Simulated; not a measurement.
# Electron bands of WS₂

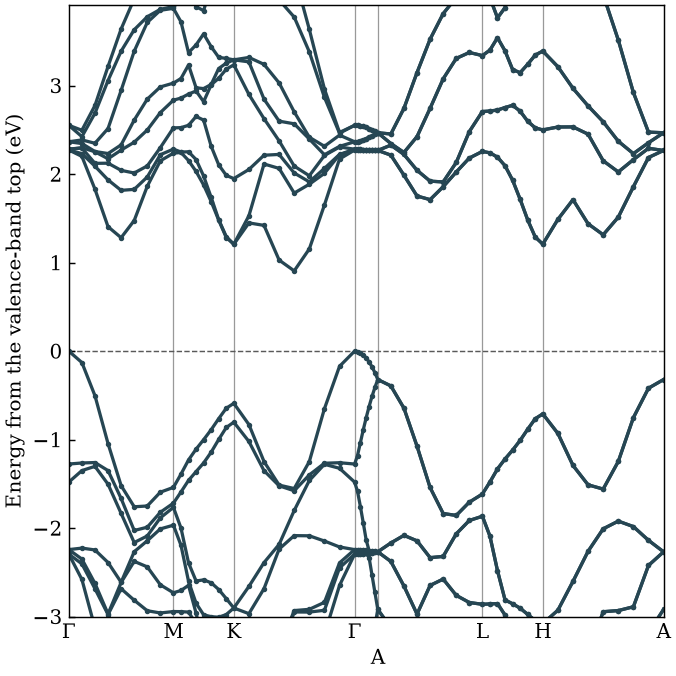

Tungstenite (WS₂) (space group P6₃/mmc, No. 194), a = 3.153 Å and c = 12.323 Å. The plot shows bands computed with LDA (a plane-wave cutoff of 420 eV and 12 × 12 × 4 k-points). Dots are the computed points. Zero is the top of the valence band.

On the lines shown, the highest filled state is at Γ, the lowest empty one between K and Γ (about 50 % of the way from K). That makes an indirect gap of 0.91 eV. Vertical transitions start at 1.80 eV, at K. LDA as a rule gives too small a gap, so the measured one is probably larger. Spin–orbit coupling is left out; with W in the crystal it would split and shift some of these bands, gaps included.

| point | highest filled (eV) | lowest empty (eV) | difference (eV) |
| --- | --- | --- | --- |
| Γ | 0.00 | 2.27 | 2.27 |
| M | −1.54 | 2.24 | 3.78 |
| K | −0.59 | 1.21 | 1.80 |
| A | −0.32 | 2.27 | 2.59 |
| L | −1.61 | 2.26 | 3.87 |
| H | −0.71 | 1.21 | 1.92 |

What the underlying runs cost (LDA, WS2, 6 atoms, k-mesh 12×12×4, cutoff 420 eV), all on 4 threads of Intel Xeon Platinum 8488C (Sapphire Rapids), shared host:

| run | dense mesh | wall time |
| --- | --- | --- |
| SCF | – | 2.2 s |
| SCF, dense-mesh levels and bands, from a saved state | 18×18×4 | 5.3 s |
